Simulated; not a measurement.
# BAs (F-43m): modes against uniaxial strain along [110]

Wanted: the shifts of the zone-centre modes of BAs (F-43m) with strain.

Method: DFT PBE, scalar-relativistic, plane waves, PAW; PAW set soft_1.

## Step 1: Starting point

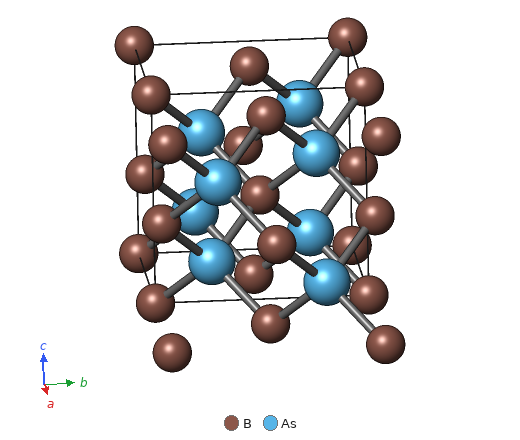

Start, viewed slightly off an axis; boron brown, arsenic blue. 2×1×1 cells are drawn. This picture shows the conventional cell, with its axes. Bonds to atoms that aren't drawn are left out. Some periodic images of atoms are drawn too.

## Step 2: Relaxation

The cell and atoms are relaxed, since residual forces and stress would shift the frequencies.

The input, input.yaml:

```yaml
crystal:
  lattice:
    - [0.0, 2.3885, 2.3885]
    - [2.3885, 0.0, 2.3885]
    - [2.3885, 2.3885, 0.0]
  atoms:
    - { symbol: B, position: [0.0, 0.0, 0.0] }
    - { symbol: As, position: [0.75, 0.75, 0.75] }
kpoints:
  mp_grid: { grid: [10, 10, 10] }
hamiltonian:
  xc: pbe
  pseudopotentials: { kind: paw, paw: { folder: soft_1 } }
scf:
  occupations: { method: gaussian, width: 0.02 }
output:
  forces: true
  stress: true
  eigenvalues: true
  write_density: true
  write_potential: true
  elf: true
  volumetric_format: npy
relax:
  adjacent_minimum: "off"
  f_tol: 0.005
  max_steps: 80
  cell: { stress_tol: 0.05 }
```

On the command line:

```
$ dft run input.yaml --threads 4 --pin off --max-ram 10240MiB --backend cpu --events-out ev --progress --plain --runs-dir out
```

Numbers of over 12 decimals in the logs are rounded to 6 here.

Output:

```text
Engine: dft, aarch64-unknown-linux-gnu
Pseudopotentials: kind: paw
Pseudopotential: B, paw, valence charge 3, recommended cutoff 420 eV (normal), soft_1/B.paw
Pseudopotential: As, paw, valence charge 15, recommended cutoff 420 eV (normal), soft_1/As.paw
Functional definition: PBE
  parameter kappa = 0.804
  parameter beta = 0.066725
  exchange = pbe_x(kappa = kappa, mu = beta*pi^2/3)
  correlation = pbe_c(beta = beta)
Crystal: 2 atoms, lattice volume = 27.252 Å³
Basis set: ecut = 420 eV, 531 PW (Γ), exchange–correlation on 48×48×48 points (8 copies of the dense FFT grid, shifted against one another)
Bands: 13, of which v1, the nominal top of the filled ones, is band 9 counted from 1 (8 counted from 0)
Symmetry: 24 space group operations
Space group: F-43m (ITA 216), of the structure as read, at distance tolerance 3.0e-5 Å
k-points: 47 of 1000 (time reversal used)
Non-local potential: B, projectors of the file, l = 0: 2, l = 1: 2, l = 2: 1
Non-local potential: As, projectors of the file, l = 0: 2, l = 1: 2, l = 2: 3, l = 3: 1
PAW form: soft (Blöchl's): semilocal exchange-correlation on the pseudo side does not see the compensation charge
PAW one-centre angular grid: B, 110 points (default); XC on 64 Gauss nodes
PAW one-centre angular grid: As, 590 points (default); XC on 64 Gauss nodes
Initial density: superposition of atomic densities (chi_scale 0.1, normalization cell, long waves kept (reshape's long-wave potential 0.00 eV rms))
Initial wavefunctions: pseudopotential atomic-orbital guess
Functional: x = pbe(κ = 0.804, μ = 0.219515), c = pbe(β = 0.066725)
SCF iter   1: F=—  HF=-5012.743948 eV  |F-HF|=—  |Δ(HF+E_count)|=         —  Δρ=7.79e-2  dr2=2.15e0  ethr=3.10e-3  ⟨swp⟩=5.7  Hψ=3449  notcnv=0
preconditioner: auto → none  [insulator: Δε(μ)=1.741 eV  Ē_g=12.442 eV  σ=0.020 eV  W_gap=1.00  n_scr=8 (ndim 8)  ℏωp=20.1 eV  f_vac=0.000  D(μ)=0.00/eV (n_scr^D=0)  ε∞_Penn≈3.6]
SCF iter   2: F=—  HF=-5012.138143 eV  |F-HF|=—  |Δ(HF+E_count)|=   6.06e-1  Δρ=2.58e-2  dr2=1.57e-1  ethr=3.10e-3  ⟨swp⟩=3.0  Hψ=1421  notcnv=0
SCF iter   3: F=—  HF=-5012.107638 eV  |F-HF|=—  |Δ(HF+E_count)|=   3.05e-2  Δρ=1.12e-2  dr2=2.31e-2  ethr=8.70e-4  ⟨swp⟩=2.6  Hψ=1077  notcnv=0
SCF iter   4: F=—  HF=-5012.107522 eV  |F-HF|=—  |Δ(HF+E_count)|=   1.16e-4  Δρ=4.58e-3  dr2=4.49e-3  ethr=1.28e-4  ⟨swp⟩=3.0  Hψ=1091  notcnv=0
SCF iter   5: F=—  HF=-5012.106737 eV  |F-HF|=—  |Δ(HF+E_count)|=   7.85e-4  Δρ=1.01e-3  dr2=2.06e-4  ethr=2.50e-5  ⟨swp⟩=3.0  Hψ=1219  notcnv=0
SCF iter   6: F=—  HF=-5012.106752 eV  |F-HF|=—  |Δ(HF+E_count)|=   1.53e-5  Δρ=1.26e-4  dr2=2.99e-6  ethr=1.15e-6  ⟨swp⟩=2.9  Hψ=1059  notcnv=0
SCF iter   7: F=—  HF=-5012.106754 eV  |F-HF|=—  |Δ(HF+E_count)|=   1.84e-6  Δρ=7.80e-6  dr2=1.19e-8  ethr=5.56e-10  ⟨swp⟩=6.6  Hψ=3885  notcnv=0
SCF iter   8: F=-5012.106754 eV  HF=-5012.106754 eV  |F-HF|=9.09e-12  |Δ(HF+E_count)|=   2.23e-8  Δρ=4.75e-7  dr2=5.76e-11  ethr=6.63e-11  ⟨swp⟩=4.9  Hψ=3010  notcnv=0
SCF 1 converged in 8 iterations: F = -5012.106754 eV  dr2 = 5.76e-11
  greatest PAW one-centre occupation: 0.999 electrons in one spin orbital (limit 2), on the As atom at site 1 (counted from 0), in its partial waves of l = 2
relax step   1: F+E_penalty+E_count = -5012.10675410 eV  Δ(F+E_penalty+E_count) = +0.000e0 eV  max|allowed force component| = 2.515e-16 eV/Å  Δτ_max = 0.0000 Å  P = +2.769 GPa  Ω = 27.252 Å³  (8 SCF iters, dr2 threshold 1.00e-7 eV, accepted)
Crystal: 2 atoms, lattice volume = 27.650 Å³
Basis set: ecut = 420 eV, 537 PW (Γ), exchange–correlation on 48×48×48 points (8 copies of the dense FFT grid, shifted against one another)
Initial density: handed on by an earlier stage of this run
Initial wavefunctions: those handed on with the density
iter 1 solved again at ethr=1.13e-5 eV; its pass at ethr=3.10e-3 eV (dr2=2.03e-3 eV) is discarded
SCF iter   1: F=—  HF=-5012.111496 eV  |F-HF|=—  |Δ(HF+E_count)|=         —  Δρ=2.21e-3  dr2=2.02e-3  ethr=1.13e-5  ⟨swp⟩=1.8  Hψ=3923  notcnv=0
preconditioner: auto → none  [insulator: Δε(μ)=1.187 eV  Ē_g=12.298 eV  σ=0.020 eV  W_gap=1.00  n_scr=8 (ndim 8)  ℏωp=20.0 eV  f_vac=0.002  D(μ)=0.00/eV (n_scr^D=0)  ε∞_Penn≈3.6]
SCF iter   2: F=—  HF=-5012.110908 eV  |F-HF|=—  |Δ(HF+E_count)|=   5.88e-4  Δρ=5.18e-4  dr2=9.60e-5  ethr=1.12e-5  ⟨swp⟩=2.0  Hψ=948  notcnv=0
SCF iter   3: F=—  HF=-5012.110890 eV  |F-HF|=—  |Δ(HF+E_count)|=   1.85e-5  Δρ=1.96e-4  dr2=1.25e-5  ethr=5.33e-7  ⟨swp⟩=2.6  Hψ=967  notcnv=0
SCF iter   4: F=—  HF=-5012.110892 eV  |F-HF|=—  |Δ(HF+E_count)|=   2.39e-6  Δρ=6.15e-5  dr2=1.36e-6  ethr=6.97e-8  ⟨swp⟩=2.2  Hψ=1042  notcnv=0
SCF iter   5: F=-5012.110892 eV  HF=-5012.110892 eV  |F-HF|=5.34e-8  |Δ(HF+E_count)|=   2.18e-7  Δρ=1.39e-5  dr2=4.36e-8  ethr=1.11e-9  ⟨swp⟩=8.9  Hψ=4246  notcnv=0
SCF 2 converged in 5 iterations: F = -5012.110892 eV  dr2 = 4.36e-8
  Residual-converged pass: ⟨swp⟩=1.0  Hψ=800  notcnv=0  max |occ|·‖R‖ = 7.1e-9 eV (tolerance 1.0e-8 eV)  dr2=4.36e-8  dr2_onsite=8.37e-9  max |Δocc| = 0.0e0
relax step   2: F+E_penalty+E_count = -5012.11089219 eV  Δ(F+E_penalty+E_count) = -4.138e-3 eV  max|allowed force component| = 2.024e-17 eV/Å  Δτ_max = 0.0000 Å  P = +0.751 GPa  Ω = 27.650 Å³  energy of the carried Pulay correction = -2.022e-4 eV  (5 SCF iters, dr2 threshold 2.00e-7 eV, accepted)
Crystal: 2 atoms, lattice volume = 27.801 Å³
iter 1 solved again at ethr=1.58e-6 eV; its pass at ethr=3.10e-3 eV (dr2=2.84e-4 eV) is discarded
SCF iter   1: F=—  HF=-5012.111263 eV  |F-HF|=—  |Δ(HF+E_count)|=         —  Δρ=8.19e-4  dr2=2.82e-4  ethr=1.58e-6  ⟨swp⟩=2.0  Hψ=3842  notcnv=0
preconditioner: auto → none  [insulator: Δε(μ)=1.200 eV  Ē_g=12.254 eV  σ=0.020 eV  W_gap=1.00  n_scr=8 (ndim 8)  ℏωp=19.9 eV  f_vac=0.002  D(μ)=0.00/eV (n_scr^D=0)  ε∞_Penn≈3.6]
SCF iter   2: F=—  HF=-5012.111183 eV  |F-HF|=—  |Δ(HF+E_count)|=   8.01e-5  Δρ=1.97e-4  dr2=1.41e-5  ethr=1.57e-6  ⟨swp⟩=2.0  Hψ=783  notcnv=0
SCF iter   3: F=—  HF=-5012.111180 eV  |F-HF|=—  |Δ(HF+E_count)|=   3.56e-6  Δρ=7.54e-5  dr2=1.87e-6  ethr=7.81e-8  ⟨swp⟩=2.6  Hψ=960  notcnv=0
SCF iter   4: F=—  HF=-5012.111180 eV  |F-HF|=—  |Δ(HF+E_count)|=   4.51e-7  Δρ=2.44e-5  dr2=2.16e-7  ethr=1.04e-8  ⟨swp⟩=2.4  Hψ=1048  notcnv=0
SCF iter   5: F=-5012.111180 eV  HF=-5012.111180 eV  |F-HF|=9.05e-9  |Δ(HF+E_count)|=   4.41e-8  Δρ=5.62e-6  dr2=7.30e-9  ethr=1.11e-9  ⟨swp⟩=8.0  Hψ=3668  notcnv=0
SCF 3 converged in 5 iterations: F = -5012.111180 eV  dr2 = 7.30e-9
relax step   3: F+E_penalty+E_count = -5012.11118016 eV  Δ(F+E_penalty+E_count) = -2.880e-4 eV  max|allowed force component| = 7.112e-17 eV/Å  Δτ_max = 0.0000 Å  P = +0.023 GPa  Ω = 27.801 Å³  energy of the carried Pulay correction = -2.782e-4 eV  (5 SCF iters, dr2 threshold 2.00e-7 eV, accepted)
Initial wavefunctions: pseudopotential atomic-orbital guess (no wavefunctions were taken with the density)
iter 1 solved again at ethr=4.14e-8 eV; its pass at ethr=3.10e-3 eV (dr2=7.45e-6 eV) is discarded
SCF iter   1: F=—  HF=-5012.111476 eV  |F-HF|=—  |Δ(HF+E_count)|=         —  Δρ=3.63e-5  dr2=5.49e-8  ethr=4.14e-8  ⟨swp⟩=3.0  Hψ=5128  notcnv=0
preconditioner: auto → none  [insulator: Δε(μ)=1.204 eV  Ē_g=12.253 eV  σ=0.020 eV  W_gap=1.00  n_scr=8 (ndim 8)  ℏωp=19.9 eV  f_vac=0.001  D(μ)=0.00/eV (n_scr^D=0)  ε∞_Penn≈3.6]
SCF iter   2: F=—  HF=-5012.111476 eV  |F-HF|=—  |Δ(HF+E_count)|=   6.33e-7  Δρ=1.89e-5  dr2=1.69e-8  ethr=3.05e-10  ⟨swp⟩=2.0  Hψ=1033  notcnv=0
SCF iter   3: F=—  HF=-5012.111476 eV  |F-HF|=—  |Δ(HF+E_count)|=   7.05e-8  Δρ=4.11e-6  dr2=2.45e-9  ethr=9.37e-11  ⟨swp⟩=2.0  Hψ=799  notcnv=0
SCF iter   4: F=—  HF=-5012.111476 eV  |F-HF|=—  |Δ(HF+E_count)|=   1.89e-9  Δρ=6.56e-7  dr2=4.68e-11  ethr=1.36e-11  ⟨swp⟩=2.0  Hψ=1027  notcnv=0
SCF iter   5: F=-5012.111476 eV  HF=-5012.111476 eV  |F-HF|=5.46e-12  |Δ(HF+E_count)|=  1.06e-10  Δρ=1.30e-7  dr2=1.85e-12  ethr=1.00e-12  ⟨swp⟩=5.0  Hψ=2243  notcnv=0
SCF 4 converged in 5 iterations: F = -5012.111476 eV  dr2 = 1.85e-12
relax step   4: F+E_penalty+E_count = -5012.11147593 eV  Δ(F+E_penalty+E_count) = -2.958e-4 eV  max|allowed force component| = 4.973e-17 eV/Å  Δτ_max = 0.0000 Å  P = +0.038 GPa  Ω = 27.801 Å³  stress off target by 3.82e-2 GPa  SCF on the basis re-selected at this cell (its energy is not comparable with the rows above)  (5 SCF iters)
basis re-selected at this cell: Δ(F+E_penalty+E_count) = -2.958e-4 eV, ΔP = +0.015 GPa vs the last step (what re-selecting the basis moved, of the pressure what is left beyond the Pulay correction that the steps carried, after the strain that the cell walked since its last selection, with what the two solves' SCF thresholds leave and, on support functions, any second-order correction that the steps lacked; it is no m [...]
SCF converged after 5 iterations
Free energy (F): -5012.111476 eV
Harris-Foulkes:  -5012.111476 eV  (|F-HF|=5.46e-12)
Internal energy: -5012.111476 eV  (E = F + TS)
E sigma→0 (E₀):  -5012.111476 eV
Fermi energy:    10.995227 eV
--- Per-component energies (eV) ---
  E_band       = -222.662040
  E_kinetic    = 146.038039
  E_local      = -1972.222318  (includes V_loc(G=0)·N_el)
  E_nonlocal   = -384.212829
  E_hartree    = 1108.102324
  E_xc         = -103.049131
  E_vxc        = -112.241295  (∫ρ·V_xc dr)
  E_paw        = -2092.422568  (= ΣΔE_a)
  E_vpaw       = -116.228323  (= ΣTr[D̂ρ^β])
  E_aug_tail   = -0.000005  (compensation charges beyond the density's cutoff)
  E_ewald      = -1714.344987
  E_smearing   = -0.000000  (= −TS)
  E_closure    = 0.000000  (closes the sum)
  Σ components = -5012.111476   (vs F -5012.111476, Δ=0.00e0)
--- Forces (eV/Å), atoms counted from 1 ---
  atom   1  B     -0.00000000    -0.00000000     0.00000000
  atom   2  As     0.00000000     0.00000000     0.00000000
  max |Σ_I F_I| component: 1.04e-16 eV/Å
--- Stress (GPa, compression-positive) ---
        0.038236      -0.000000       0.000000
       -0.000000       0.038236       0.000000
       -0.000000       0.000000       0.038236
  P = ⅓ Tr σ = 0.0382 GPa (0.382 kbar)
--- Band table (eV; the first three rows and the last of 47) ---
  k-point 0: bands = [... 5 lower, -4.8277, 10.3932, 10.3932, 10.3932, 13.6481, 13.6481, 13.6481, 14.8107]
  k-point 1: bands = [... 5 lower, -4.6666, 9.0096, 10.0989, 10.0989, 13.7484, 14.0370, 14.0370, 15.7355]
  k-point 2: bands = [... 5 lower, -4.1919, 6.6790, 9.5360, 9.5360, 13.5011, 14.7448, 14.7448, 17.4083]
  k-point 46: bands = [... 5 lower, -0.6183, 2.3775, 5.1575, 5.4088, 14.9153, 15.1999, 18.1040, 18.2402]
--- Relaxed structure (3 steps of the walk, 3 accepted, 1 SCFs on fresh bases) ---
  F+E_penalty+E_count = -5012.11147593 eV   max|allowed force component| = 4.973e-17 eV/Å   (the final SCF, on the basis selected at the relaxed cell)
  cell:  # Å, volume = 27.8012 Å³
    - [0, 2.404425, 2.404425]
    - [2.404425, 0, 2.404425]
    - [2.404425, 2.404425, 0]
  atoms:
    - { symbol: B, position: [0, 0, 0] }
    - { symbol: As, position: [0.75, 0.75, 0.75] }
```

Wall time 2.1 s (4 threads of Arm Neoverse V2, shared host); peak memory 0.32 GiB.

The steps of the relaxation:

| step | energy less that of the first step (eV) | largest force component (eV/Å) | pressure (GPa) | volume (Å³) |
| --- | --- | --- | --- | --- |
| 1 | 0.0000 | 0.0000 | 2.77 | 27.25 |
| 2 | -0.0041 | 0.0000 | 0.75 | 27.65 |
| 3 | -0.0044 | 0.0000 | 0.02 | 27.80 |
| 4* | -0.0047 | 0.0000 | 0.04 | 27.80 |

Relaxation steps marked * repeat the geometry before them on a plane-wave basis chosen anew for their cell, so energy and pressure can jump there.

Forces are held to the 24 operations that the run works with; a distortion that breaks them can't arise in this run.

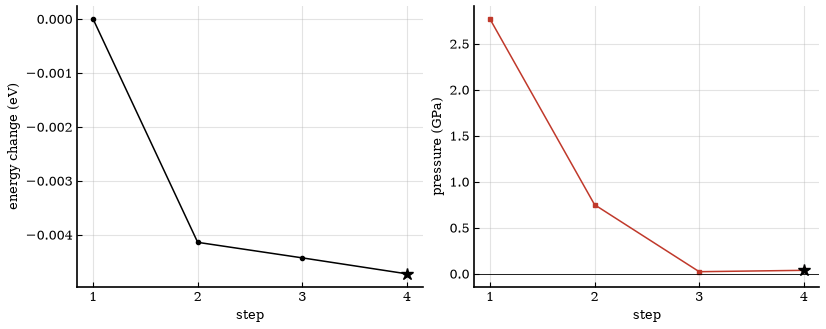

Energy and pressure along the relaxation. Stars mark steps on a basis chosen anew.

| conventional cell, symmetrised | before | after | change |
| --- | --- | --- | --- |
| a (Å) | 4.777 | 4.809 | +0.7 % |
| b (Å) | 4.777 | 4.809 | +0.7 % |
| c (Å) | 4.777 | 4.809 | +0.7 % |
| volume (Å³/atom) | 13.63 | 13.90 | +2.0 % |

Final coordinates:

```xyz
2
Lattice="0.0000 2.4044 2.4044 2.4044 0.0000 2.4044 2.4044 2.4044 0.0000" Properties=species:S:1:pos:R:3 pbc="T T T"
B     0.0000    0.0000    0.0000
As    3.6066    3.6066    3.6066
```

This step gave:

```yaml
pressure: 0.03824 GPa
gap_on_the_k_mesh: 1.204 eV
volume_per_atom: 13.90 Å³
```

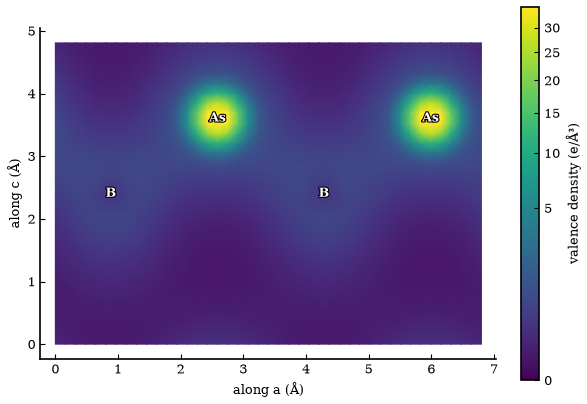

Valence density in the ac plane of a cell with a along [110], b along [-110] and c along [001] of the cube at fractional y = 0.500, with atoms of B and As within 0.2 Å of it. It is the smooth field of the valence electrons, not physical close to the nuclei. The map starts off the cell's origin, so that atoms lie inside it. The colour scale is stretched toward low values.

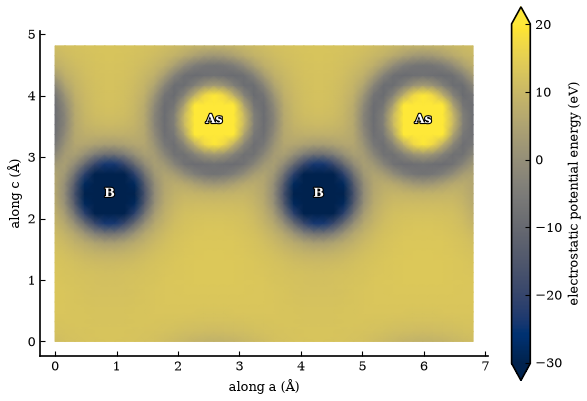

Electrostatic potential energy in the ac plane of a cell with a along [110], b along [-110] and c along [001] of the cube at fractional y = 0.500, with atoms of B and As within 0.2 Å of it. With pseudopotentials it is smooth inside the atoms' cores, unlike the true potential. The map starts off the cell's origin, so that atoms lie inside it.

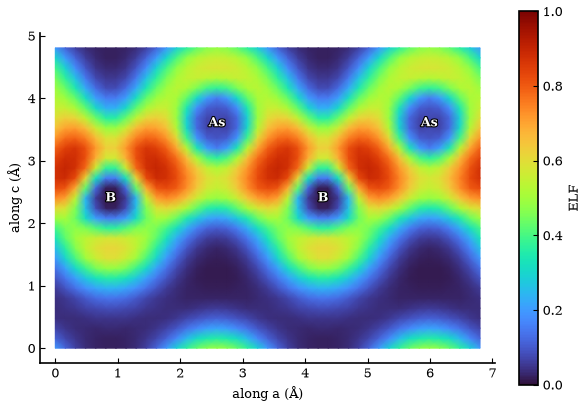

ELF in the ac plane of a cell with a along [110], b along [-110] and c along [001] of the cube at fractional y = 0.500, with atoms of B and As within 0.2 Å of it. It is the smooth field of the valence electrons, not physical close to the nuclei. The map starts off the cell's origin, so that atoms lie inside it.

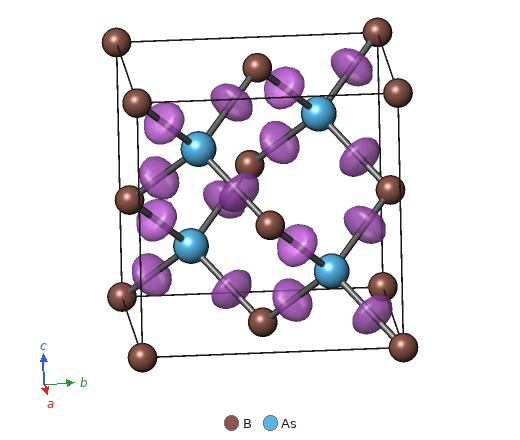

Surface of ELF = 0.82. Bonds to atoms that aren't drawn are left out.

In this step the volume went from 13.63 to 13.90 Å³/atom.

## Step 3: Tight relaxation

Phonons need small forces and stress, so the relaxation is finished with tight tolerances on 12×12×12 k points.

The input, input.yaml:

```yaml
crystal:
  lattice:
    - [0.0, 2.4044247869, 2.4044247869]
    - [2.4044247869, 0.0, 2.4044247869]
    - [2.4044247869, 2.4044247869, 0.0]
  atoms:
    - { symbol: B, position: [0.0, 0.0, 0.0] }
    - { symbol: As, position: [0.75, 0.75, 0.75] }
kpoints:
  mp_grid: { grid: [12, 12, 12] }
hamiltonian:
  xc: pbe
  pseudopotentials: { kind: paw, paw: { folder: soft_1 } }
scf:
  occupations: { method: fixed }
output:
  forces: true
  stress: true
  eigenvalues: true
relax:
  adjacent_minimum: "off"
  f_tol: 0.001
  max_steps: 60
  cell: { stress_tol: 0.01 }
```

Output:

```text
[...]
Crystal: 2 atoms, lattice volume = 27.801 Å³
Basis set: ecut = 420 eV, 537 PW (Γ), exchange–correlation on 48×48×48 points (8 copies of the dense FFT grid, shifted against one another)
Bands: 13, of which v1, the nominal top of the filled ones, is band 9 counted from 1 (8 counted from 0)
Symmetry: 24 space group operations
[...]
k-points: 72 of 1728 (time reversal used)
[...]
k-point 71: bands = [... 5 lower, -0.6068, 2.4289, 5.0302, 5.3202, 15.6488, 16.2166, 17.1596, 17.3075]
--- Relaxed structure (3 steps of the walk, 3 accepted, 1 SCFs on fresh bases) ---
[...]
cell:  # Å, volume = 27.8095 Å³
    - [0, 2.404664, 2.404664]
    - [2.404664, 0, 2.404664]
    - [2.404664, 2.404664, 0]
  atoms:
    - { symbol: B, position: [0, 0, 0] }
    - { symbol: As, position: [0.75, 0.75, 0.75] }
[key lines of the parts left out:]
SCF converged after 5 iterations
Free energy (F): -5012.111814 eV
Fermi energy:    10.388452 eV
P = ⅓ Tr σ = -0.0001 GPa (-0.001 kbar)
```

Wall time 2.5 s (4 threads); peak memory 0.33 GiB; 8.9 s of CPU time.

Little changed from the start: no atom moved by 0.005 Å and no cell edge by 0.1 %.

This step gave:

| Item | Value |
| --- | --- |
| pressure | -5.96e-5 GPa |
| gap on the k-mesh | 1.213 eV |

The forces vanish by symmetry and the pressure is 0.000 GPa, within the tolerances set. The cell now holds 13.90 Å³/atom.

(Part 1 of 3 ends here.)

[Logs are printed without paths, hosts, clocks, repeated set-up lines and the standing remarks that a program may print on its own settings, such as how far it seeks lower states.]

[Hosts, paths, dates, database ids (printed as entryN), source tags and the programs' standing remarks are cut or masked in the printed files.]
